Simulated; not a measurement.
# C₂H₅BOSi: single points with varied inputs

How do the results and run time of C₂H₅BOSi respond when the settings are drawn wide?

Method: the settings change from run to run; program: unnamed code, Gaussian basis.

## Step 1: The geometry

The geometry comes from an earlier relaxation with PBE0-D4 in a triple-zeta def2 set; it is a stationary point, not always the lowest conformer.

SMILES `B/C=C1\O[SiH2]1`, 10 atoms, charge 0, spin multiplicity 1.

Atoms are counted from 1 here; the program's logs count them from 0.

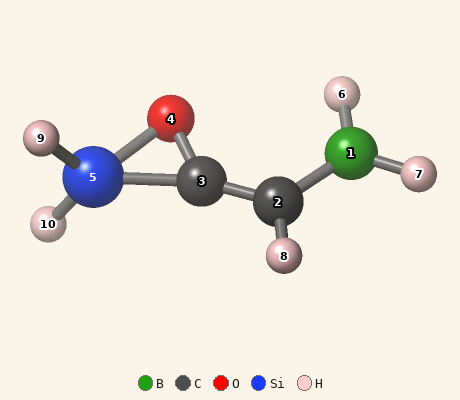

The structure; boron green, carbon dark grey, oxygen red, silicon blue, hydrogen pink; atoms are numbered from 1 in the order of the file.

## Step 2: PBE-QIDH/def2-TZVP

This run has a point charge of -1.00 e beside it, high accuracy, the search for lower states set to off.

The input, in.yaml:

```yaml
crystal:
  periodic: [false, false, false]
  atoms:
    - {symbol: B, position_ang: [-1.938265, 0.461390, 0.742264]}
    - {symbol: C, position_ang: [-0.937316, 0.405224, -0.400437]}
    - {symbol: C, position_ang: [0.315048, -0.047828, -0.244566]}
    - {symbol: O, position_ang: [0.970601, -0.531297, 0.856885]}
    - {symbol: Si, position_ang: [2.012564, -0.551182, -0.491360]}
    - {symbol: H, position_ang: [-1.626556, 0.093692, 1.836533]}
    - {symbol: H, position_ang: [-3.046347, 0.874663, 0.553689]}
    - {symbol: H, position_ang: [-1.179699, 0.728993, -1.408270]}
    - {symbol: H, position_ang: [3.136551, 0.403685, -0.444026]}
    - {symbol: H, position_ang: [2.376319, -1.888539, -0.997811]}
basis:
  gaussian: {orbitals: def2-TZVP, point_charges: [{charge: -1.00, position_ang: [7.934, 0.270, 0.528]}]}
hamiltonian: {xc: {name: PBE-QIDH}}
accuracy: high
scf: {lower_state_search: off}
```

Started as:

```sh
dft run in.yaml --threads 2 --pin off --events-out ev --progress --plain --max-ram 4352MiB
```

What it wrote:

```text
Functional definition: PBE-QIDH
  name "PBE-QIDH"
  cite "Brémond, Sancho-García, Pérez-Jiménez & Adamo, J. Chem. Phys. 141, 031101 (2014) doi:10.1063/1.4890314"
  cite "Perdew, Burke & Ernzerhof, Phys. Rev. Lett. 77, 3865 (1996) doi:10.1103/PhysRevLett.77.3865"
  parameter a = 3^(-1/3)
  parameter c = 1/3
  exchange = (1 - a)*pbe_x + a*exact_x
  correlation = (1 - c)*pbe_c + c*(mp2_os + mp2_ss)
these checks for a lower state are left out or cut short: stability, starts, cluster_reference, orbital_swaps, neighbouring_geometries, increment
3475 factors; integrals over basis functions are off by at most 4.4e-9 eV
mean field evaluation 1: about -12732.1444 eV, gradient 4.3e1 eV
mean field evaluation 2: about -12732.3089 eV, gradient 4.3e1 eV
mean field evaluation 4: about -12736.6211 eV, gradient 5.8e0 eV
mean field evaluation 8: about -12736.6976 eV, gradient 4.7e-1 eV
mean field evaluation 16: about -12736.6983 eV, gradient 3.5e-4 eV
mean field -12736.69830937 eV, -468.0650296252 hartree, gradient 4.9e-8 eV, S^2 0.000000; 0 other end points of the search recorded, 0 dependent functions left out
9 core orbitals not correlated: weight in the atoms' cores, before any rotation towards them, 1.000 or more for the frozen orbitals, at most 0.000 for the correlated occupied ones
reference -12736.69831080 eV, -468.0650296778 hartree; 13, 13 occupied and 169, 169 virtual orbitals, 3475 factors
second order -23.22332925 eV of doubles, -0.00000000 eV of singles
Total energy: -12744.43942055 eV, -468.3495102140 hartree
Checks for a lower state left out: stability, starts, cluster_reference, orbital_swaps, neighbouring_geometries, increment
```

Run time: 12 s. Hardware: 2 threads of Arm Neoverse V2, shared host; peak memory 0.94 GiB.

## Step 3: rPW86-PBE/aug-cc-pVTZ

Options: D3(BJ) with three-body dispersion, the search for lower states set to full.

in.yaml, as its differences from that of step 2:

```diff
@@ -14,5 +14,5 @@
 basis:
-  gaussian: {orbitals: def2-TZVP, point_charges: [{charge: -1.00, position_ang: [7.934, 0.270, 0.528]}]}
-hamiltonian: {xc: {name: PBE-QIDH}}
-accuracy: high
-scf: {lower_state_search: off}
+  gaussian: {orbitals: aug-cc-pVTZ}
+hamiltonian: {xc: {name: rPW86-PBE}, dispersion: d3bjatm}
+scf: {lower_state_search: full}
+output: {forces: true}
```

The command is unchanged.

What it wrote (excerpt; [...] marks lines left out):

```text
Functional definition: rPW86-PBE
  name "rPW86-PBE"
  cite "Murray, Lee & Langreth, J. Chem. Theory Comput. 5, 2754 (2009) doi:10.1021/ct900365q"
  cite "Perdew, Burke & Ernzerhof, Phys. Rev. Lett. 77, 3865 (1996) doi:10.1103/PhysRevLett.77.3865"
  parent pbe
[...]
1502 factors; their error is unknown
[...]
mean field -12775.39333979 eV, -469.4870457646 hartree, gradient 2.0e-5 eV, S^2 0.000000; 1 other end points of the search recorded, 0 dependent functions left out
[...]
reference -12775.39350618 eV, -469.4870518794 hartree; 22, 22 occupied and 327, 327 virtual orbitals, 1502 factors
Total energy: -12775.59559353 eV, -469.4944784523 hartree
Atom 0 at    -1.938265     0.461390     0.742264 Å, force    -0.146168     0.031055     0.072333 eV/Å
Atom 1 at    -0.937316     0.405224    -0.400437 Å, force    -0.425915     0.147585    -0.026460 eV/Å
Atom 2 at     0.315048    -0.047828    -0.244566 Å, force    -0.185675     0.175807    -0.472753 eV/Å
Atom 3 at     0.970601    -0.531297     0.856885 Å, force    -0.191756    -0.268893     1.376481 eV/Å
Atom 4 at     2.012564    -0.551182    -0.491360 Å, force     0.826835    -0.065696    -0.862969 eV/Å
Atom 5 at    -1.626556     0.093692     1.836533 Å, force    -0.011471     0.009061    -0.021752 eV/Å
Atom 6 at    -3.046347     0.874663     0.553689 Å, force     0.032014    -0.012403     0.007076 eV/Å
Atom 7 at    -1.179699     0.728993    -1.408270 Å, force    -0.039077     0.033719    -0.085463 eV/Å
Atom 8 at     3.136551     0.403685    -0.444026 Å, force     0.098322     0.058630     0.026947 eV/Å
Atom 9 at     2.376319    -1.888539    -0.997811 Å, force     0.042891    -0.108865    -0.013441 eV/Å
Dipole moment:     0.676172    -0.122299    -0.422227 e Å
```

It took 21 s on 2 threads of Arm Neoverse V2, shared host; peak memory 0.79 GiB.

Largest force 1.416 eV/Å, dipole 3.87 D.

## Step 4: wB97X/aug-cc-pVDZ

in.yaml, as its differences from that of step 3:

```diff
@@ -14,5 +14,3 @@
 basis:
-  gaussian: {orbitals: aug-cc-pVTZ}
-hamiltonian: {xc: {name: rPW86-PBE}, dispersion: d3bjatm}
-scf: {lower_state_search: full}
-output: {forces: true}
+  gaussian: {orbitals: aug-cc-pVDZ}
+hamiltonian: {xc: {name: wB97X}}
```

Same command.

What it wrote (excerpt; [...] marks lines left out):

```text
Functional definition: wB97X
  name "wB97X"
  cite "Chai & Head-Gordon, J. Chem. Phys. 128, 084106 (2008) doi:10.1063/1.2834918"
  cite "Becke, J. Chem. Phys. 107, 8554 (1997) doi:10.1063/1.475007"
[...]
  # The coefficients of nought are those of the uniform gas.
[...]
      + exact_x_lr(omega)
[...]
      + integral(e_c_pw_opposite_spin*poly(b97_u_opposite, 1, cos1, cos2, cos3, cos4))
1472 factors; their error is unknown
710 factors; integrals over basis functions are off by at most 4.1e-6 eV
[...]
mean field -12753.34876421 eV, -468.6769225544 hartree, gradient 3.2e-5 eV, S^2 0.000000; 0 other end points of the search recorded, 0 dependent functions left out
reference -12753.34870011 eV, -468.6769201989 hartree; 22, 22 occupied and 142, 142 virtual orbitals, 1472 factors
Total energy: -12753.34870011 eV, -468.6769201989 hartree
```

Run time: 7.5 s. Hardware: 2 threads of Arm Neoverse V2, shared host; peak memory 0.44 GiB.

## Step 5: wB97M-V/def2-SVPD

in.yaml, as its differences from that of step 4:

```diff
@@ -14,3 +14,3 @@
 basis:
-  gaussian: {orbitals: aug-cc-pVDZ}
-hamiltonian: {xc: {name: wB97X}}
+  gaussian: {orbitals: def2-SVPD}
+hamiltonian: {xc: {name: wB97M-V}}
```

Same command.

What it wrote (excerpt; [...] marks lines left out):

```text
Functional definition: wB97M-V
  name "wB97M-V"
  cite "Mardirossian & Head-Gordon, J. Chem. Phys. 144, 214110 (2016) doi:10.1063/1.4952647"
  cite "Becke, J. Chem. Phys. 107, 8554 (1997) doi:10.1063/1.475007"
  cite "Vydrov & Van Voorhis, J. Chem. Phys. 133, 244103 (2010) doi:10.1063/1.3521275"
  # Of w^i u^j: cxij and so on, Table III.
[...]
  gx(w, u) = 1 - cx + cx01*u + cx10*w
  gss(w, u) = css00 + css04*u^4 + css10*w + css20*w^2 + css43*w^4*u^3
  gos(w, u) = cos00 + cos10*w + (cos20 + cos21*u)*w^2 + (cos60 + cos61*u)*w^6
[...]
      + integral(e_c_pw_mod_opposite_spin*gos(b97_w_opposite, b97_u_opposite)) + vv10(b, c)
1239 factors; their error is unknown
521 factors; integrals over basis functions are off by at most 1.1e-5 eV
[...]
mean field -12745.93558299 eV, -468.4044931694 hartree, gradient 4.2e-5 eV, S^2 0.000000; 0 other end points of the search recorded, 0 dependent functions left out
reference -12745.93564032 eV, -468.4044952762 hartree; 22, 22 occupied and 125, 125 virtual orbitals, 1239 factors
Total energy: -12745.93564032 eV, -468.4044952762 hartree
```

Wall time 8.5 s (2 threads of Arm Neoverse V2, shared host); peak memory 0.37 GiB.

## Step 6: BLYP/aug-cc-pVDZ

This run has atoms shaken by 0.08 Å, density fitting with cc-pVTZ-jkfit.

The input, in.yaml:

```yaml
crystal:
  periodic: [false, false, false]
  atoms:
    - {symbol: B, position_ang: [-1.875879, 0.284665, 0.685969]}
    - {symbol: C, position_ang: [-0.936293, 0.432262, -0.446581]}
    - {symbol: C, position_ang: [0.289012, -0.057307, -0.329884]}
    - {symbol: O, position_ang: [1.051636, -0.388587, 0.832335]}
    - {symbol: Si, position_ang: [1.855844, -0.536602, -0.334145]}
    - {symbol: H, position_ang: [-1.711709, 0.027662, 1.704509]}
    - {symbol: H, position_ang: [-3.036132, 0.916083, 0.583699]}
    - {symbol: H, position_ang: [-1.313060, 0.713630, -1.320708]}
    - {symbol: H, position_ang: [3.046155, 0.294391, -0.533579]}
    - {symbol: H, position_ang: [2.336198, -1.974040, -1.026040]}
basis:
  gaussian: {orbitals: aug-cc-pVDZ, fitting: {mean_field: cc-pVTZ-jkfit}}
hamiltonian: {xc: {name: BLYP}}
```

Same command.

What it wrote:

```text
Functional definition: BLYP
  name "BLYP"
  cite "Becke, Phys. Rev. A 38, 3098 (1988) doi:10.1103/PhysRevA.38.3098"
  cite "Lee, Yang & Parr, Phys. Rev. B 37, 785 (1988) doi:10.1103/PhysRevB.37.785"
  parameter beta = 0.0042
  parameter a = 0.04918
  parameter b = 0.132
  parameter c = 0.2533
  parameter d = 0.349
  exchange = b88_x(beta = beta)
  correlation = lyp_c(a = a, b = b, c = c, d = d)
587 factors; integrals over basis functions are off by at most 2.7e-1 eV
mean field evaluation 1: about -12735.4389 eV, gradient 7.5e1 eV
mean field evaluation 2: about -12674.0911 eV, gradient 1.7e2 eV
mean field evaluation 4: about -12746.9902 eV, gradient 3.2e1 eV
mean field evaluation 8: about -12749.3992 eV, gradient 2.4e-1 eV
mean field evaluation 16: about -12749.4028 eV, gradient 6.6e-5 eV
mean field -12749.40275597 eV, -468.5319094264 hartree, gradient 6.6e-5 eV, S^2 0.000000; 0 other end points of the search recorded, 0 dependent functions left out
reference -12749.40328835 eV, -468.5319289910 hartree; 22, 22 occupied and 142, 142 virtual orbitals, 587 factors
Total energy: -12749.40328835 eV, -468.5319289910 hartree
```

Run time: 2.5 s. Hardware: 2 threads of Arm Neoverse V2, shared host.

## Step 7: B2GP-PLYP/ANO-RCC-VTZP

Set apart from the defaults: charge +1, multiplicity 2, high accuracy.

The input, in.yaml:

```yaml
crystal:
  periodic: [false, false, false]
  atoms:
    - {symbol: B, position_ang: [-1.938265, 0.461390, 0.742264]}
    - {symbol: C, position_ang: [-0.937316, 0.405224, -0.400437]}
    - {symbol: C, position_ang: [0.315048, -0.047828, -0.244566]}
    - {symbol: O, position_ang: [0.970601, -0.531297, 0.856885]}
    - {symbol: Si, position_ang: [2.012564, -0.551182, -0.491360]}
    - {symbol: H, position_ang: [-1.626556, 0.093692, 1.836533]}
    - {symbol: H, position_ang: [-3.046347, 0.874663, 0.553689]}
    - {symbol: H, position_ang: [-1.179699, 0.728993, -1.408270]}
    - {symbol: H, position_ang: [3.136551, 0.403685, -0.444026]}
    - {symbol: H, position_ang: [2.376319, -1.888539, -0.997811]}
basis:
  gaussian: {orbitals: ANO-RCC-VTZP}
total_charge: 1
magnetization: {spin_polarized: true, initial_magnetization: 1}
hamiltonian: {xc: {name: B2GP-PLYP}}
accuracy: high
```

Same command.

What it wrote (excerpt; [...] marks lines left out):

```text
Functional definition: B2GP-PLYP
  name "B2GP-PLYP"
  cite "Karton, Tarnopolsky, Lamère, Schatz & Martin, J. Phys. Chem. A 112, 12868 (2008) doi:10.1021/jp801805p"
  cite "Becke, Phys. Rev. A 38, 3098 (1988) doi:10.1103/PhysRevA.38.3098"
  cite "Lee, Yang & Parr, Phys. Rev. B 37, 785 (1988) doi:10.1103/PhysRevB.37.785"
[...]
4258 factors; integrals over basis functions are off by at most 3.3e-9 eV
[...]
mean field -12749.10606351 eV, -468.5210061796 hartree, gradient 6.7e-8 eV, S^2 0.776070; 4 other end points of the search recorded, 0 dependent functions left out
9 core orbitals not correlated: weight in the atoms' cores, before any rotation towards them, 1.000 or more for the frozen orbitals, at most 0.000 for the correlated occupied ones
reference -12749.10609015 eV, -468.5210071587 hartree; 13, 12 occupied and 202, 203 virtual orbitals, 4258 factors
second order -22.53725200 eV of doubles, -0.00000000 eV of singles
Total energy: -12757.21950087 eV, -468.8191695031 hartree
Relativity: scalar
```

Run time: 2.7 min. Hardware: 2 threads of Arm Neoverse V2, shared host; peak memory 2.1 GiB.

⟨S²⟩ 0.776.

## Step 8: HF/def2-SVP

Options: relativity set to scalar.

in.yaml, as its differences from that of step 7:

```diff
@@ -14,6 +14,4 @@
 basis:
-  gaussian: {orbitals: ANO-RCC-VTZP}
-total_charge: 1
-magnetization: {spin_polarized: true, initial_magnetization: 1}
-hamiltonian: {xc: {name: B2GP-PLYP}}
-accuracy: high
+  gaussian: {orbitals: def2-SVP}
+hamiltonian: {xc: {name: HF}, pseudopotentials: {relativity: scalar}}
+output: {forces: true}
```

The command is unchanged.

What it wrote (excerpt; [...] marks lines left out):

```text
Functional definition: HF
  name "HF"
  cite "Fock, Z. Phys. 61, 126 (1930) doi:10.1007/BF01340294"
  parent pbe
[...]
988 factors; integrals over basis functions are off by at most 1.2e-3 eV
[...]
mean field -12720.02646611 eV, -467.4523506859 hartree, gradient 2.8e-5 eV, S^2 0.000000; 0 other end points of the search recorded, 0 dependent functions left out
[...]
reference -12720.02646611 eV, -467.4523506859 hartree; 22, 22 occupied and 77, 77 virtual orbitals, 988 factors
Total energy: -12720.02646611 eV, -467.4523506859 hartree
Relativity: scalar
Atom 0 at    -1.938265     0.461390     0.742264 Å, force    -0.321537     0.001685     0.434900 eV/Å
Atom 1 at    -0.937316     0.405224    -0.400437 Å, force     0.855203    -0.144568    -0.576618 eV/Å
Atom 2 at     0.315048    -0.047828    -0.244566 Å, force    -0.370579     0.010937     0.463956 eV/Å
Atom 3 at     0.970601    -0.531297     0.856885 Å, force    -0.071369     0.218290    -0.805522 eV/Å
Atom 4 at     2.012564    -0.551182    -0.491360 Å, force     0.291055    -0.198622     0.422731 eV/Å
Atom 5 at    -1.626556     0.093692     1.836533 Å, force    -0.025186    -0.013450     0.090243 eV/Å
Atom 6 at    -3.046347     0.874663     0.553689 Å, force    -0.130026     0.040127     0.012186 eV/Å
Atom 7 at    -1.179699     0.728993    -1.408270 Å, force    -0.017289    -0.009467     0.063580 eV/Å
Atom 8 at     3.136551     0.403685    -0.444026 Å, force    -0.172054    -0.154028    -0.101473 eV/Å
Atom 9 at     2.376319    -1.888539    -0.997811 Å, force    -0.038217     0.249096    -0.003983 eV/Å
Dipole moment:     0.732430    -0.111316    -0.544897 e Å
```

It took 0.8 s on 2 threads of Arm Neoverse V2, shared host.

Largest force 1.042 eV/Å, dipole 4.42 D.

## Step 9: r2SCAN/pcseg-2

This run has D3(BJ) with three-body dispersion, high accuracy.

in.yaml, as its differences from that of step 8:

```diff
@@ -14,4 +14,4 @@
 basis:
-  gaussian: {orbitals: def2-SVP}
-hamiltonian: {xc: {name: HF}, pseudopotentials: {relativity: scalar}}
-output: {forces: true}
+  gaussian: {orbitals: pcseg-2}
+hamiltonian: {xc: {name: r2SCAN}, dispersion: d3bjatm}
+accuracy: high
```

The command is unchanged.

What it wrote:

```text
Functional definition: r2SCAN
  name "r2SCAN"
  cite "Furness, Kaplan, Ning, Perdew & Sun, J. Phys. Chem. Lett. 11, 8208 (2020) doi:10.1021/acs.jpclett.0c02405"
  cite "Furness, Kaplan, Ning, Perdew & Sun, J. Phys. Chem. Lett. 11, 9248 (2020) doi:10.1021/acs.jpclett.0c03077"
  parent r2scan
  parameter k0 = 0.174
  parameter k1 = 0.065
  parameter a1 = 4.9479
  exchange = r2scan_x(k0 = k0, k1 = k1, a1 = a1)
  correlation = r2scan_c
4090 factors; integrals over basis functions are off by at most 2.1e-8 eV
mean field evaluation 1: about -12743.4278 eV, gradient 6.4e1 eV
mean field evaluation 2: about -12713.3001 eV, gradient 1.2e2 eV
mean field evaluation 4: about -12752.4009 eV, gradient 2.1e1 eV
mean field evaluation 8: about -12753.3283 eV, gradient 5.7e-1 eV
mean field evaluation 16: about -12753.3291 eV, gradient 5.4e-5 eV
mean field -12753.32911771 eV, -468.6762005589 hartree, gradient 4.7e-8 eV, S^2 0.000000; 0 other end points of the search recorded, 0 dependent functions left out
reference -12753.32911898 eV, -468.6762006057 hartree; 22, 22 occupied and 202, 202 virtual orbitals, 4090 factors
Total energy: -12753.38533407 eV, -468.6782664719 hartree
```

It took 23 s on 2 threads of Arm Neoverse V2, shared host; peak memory 1.3 GiB.

## Step 10: BLYP/cc-pVTZ

Set apart from the defaults: atoms shaken by 0.15 Å, relativity set to scalar, the search for lower states set to light.

The input, in.yaml:

```yaml
crystal:
  periodic: [false, false, false]
  atoms:
    - {symbol: B, position_ang: [-2.238397, 0.590758, 0.643571]}
    - {symbol: C, position_ang: [-0.765389, 0.214377, -0.474637]}
    - {symbol: C, position_ang: [0.140071, 0.004015, -0.334619]}
    - {symbol: O, position_ang: [1.261622, -0.768371, 0.609558]}
    - {symbol: Si, position_ang: [1.937641, -0.732665, -0.573443]}
    - {symbol: H, position_ang: [-1.472773, 0.211299, 1.935044]}
    - {symbol: H, position_ang: [-2.777782, 0.625961, 0.286534]}
    - {symbol: H, position_ang: [-1.122431, 0.612960, -1.589586]}
    - {symbol: H, position_ang: [2.759643, 0.223699, -0.725345]}
    - {symbol: H, position_ang: [2.508963, -1.991719, -1.270533]}
basis:
  gaussian: {orbitals: cc-pVTZ}
hamiltonian: {xc: {name: BLYP}, pseudopotentials: {relativity: scalar}}
scf: {lower_state_search: light}
output: {forces: true}
```

Same command.

What it wrote (excerpt; [...] marks lines left out):

```text
Functional definition: BLYP
  name "BLYP"
  cite "Becke, Phys. Rev. A 38, 3098 (1988) doi:10.1103/PhysRevA.38.3098"
  cite "Lee, Yang & Parr, Phys. Rev. B 37, 785 (1988) doi:10.1103/PhysRevB.37.785"
[...]
1282 factors; their error is unknown
[...]
mean field -12745.37064531 eV, -468.3837320927 hartree, gradient 7.4e-6 eV, S^2 0.000000; 1 other end points of the search recorded, 0 dependent functions left out
[...]
reference -12745.37103767 eV, -468.3837465114 hartree; 22, 22 occupied and 202, 202 virtual orbitals, 1282 factors
Total energy: -12745.37103767 eV, -468.3837465114 hartree
Relativity: scalar
Atom 0 at    -2.238397     0.590758     0.643571 Å, force    60.396688    -7.128004    37.012075 eV/Å
Atom 1 at    -0.765389     0.214377    -0.474637 Å, force   -69.912707    18.150784   -10.069805 eV/Å
Atom 2 at     0.140071     0.004015    -0.334619 Å, force    69.756133   -17.459409     6.634118 eV/Å
Atom 3 at     1.261622    -0.768371     0.609558 Å, force   -10.739461    -1.232900    20.068730 eV/Å
Atom 4 at     1.937641    -0.732665    -0.573443 Å, force     4.603845    -2.641982   -17.171504 eV/Å
Atom 5 at    -1.472773     0.211299     1.935044 Å, force    -2.707556     1.457030    -2.621659 eV/Å
Atom 6 at    -2.777782     0.625961     0.286534 Å, force   -55.809311     4.614696   -35.305143 eV/Å
Atom 7 at    -1.122431     0.612960    -1.589586 Å, force     0.282099    -0.714824     2.225443 eV/Å
Atom 8 at     2.759643     0.223699    -0.725345 Å, force     4.536363     4.505962    -1.037969 eV/Å
Atom 9 at     2.508963    -1.991719    -1.270533 Å, force    -0.406095     0.448647     0.265713 eV/Å
Dipole moment:    -0.313728     0.205886    -0.184055 e Å
```

Wall time 4.1 s (2 threads of Arm Neoverse V2, shared host); peak memory 0.26 GiB.

Largest force 72.929 eV/Å, dipole 2.01 D.

## Step 11: The runs in one table

```csv
level,charge,multiplicity,geometry,functions,energy (eV),time
PBE-QIDH/def2-TZVP,0,1,"relaxed, point charge",191,-12744.439,12 s
rPW86-PBE/aug-cc-pVTZ,0,1,relaxed,349,-12775.596,21 s
wB97X/aug-cc-pVDZ,0,1,relaxed,164,-12753.349,7.5 s
wB97M-V/def2-SVPD,0,1,relaxed,147,-12745.936,8.5 s
BLYP/aug-cc-pVDZ,0,1,shaken,164,-12749.403,2.5 s
B2GP-PLYP/ANO-RCC-VTZP,1,2,relaxed,224,-12757.220,2.7 min
HF/def2-SVP,0,1,relaxed,99,-12720.026,0.8 s
r2SCAN/pcseg-2,0,1,relaxed,224,-12753.385,23 s
BLYP/cc-pVTZ,0,1,shaken,224,-12745.371,4.1 s
```

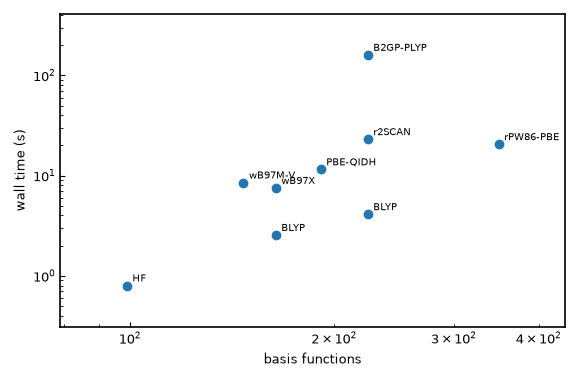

Wall time against the number of basis functions (shared host).

## Step 12: What came out

| quantity | value |
| --- | --- |
| runs | 9 |
| quickest | HF/def2-SVP, 0.8 s |
| slowest | B2GP-PLYP/ANO-RCC-VTZP, 2.7 min |
| spread of total energies, same state and geometry | 55.6 eV |
| dipole, same state and geometry | 3.87 to 4.42 D |

In words: B2GP-PLYP/ANO-RCC-VTZP took 199 times as long as HF/def2-SVP. The jobs differ in tasks and options as well as level. Total energies at one charge and spin differ by 56 eV between levels, so only differences within one level mean anything. Some of these runs are scalar-relativistic and others not, which shifts the totals of all-electron atoms past neon by eV; core potentials, where a basis has them, take the core out of the total altogether. At the PBE0-D4/def2-TZVP geometry and in the same state, runs without warnings or point charges leave forces up to 1.42 eV/Å (rPW86-PBE/aug-cc-pVTZ), against 72.9 eV/Å where the atoms were moved.
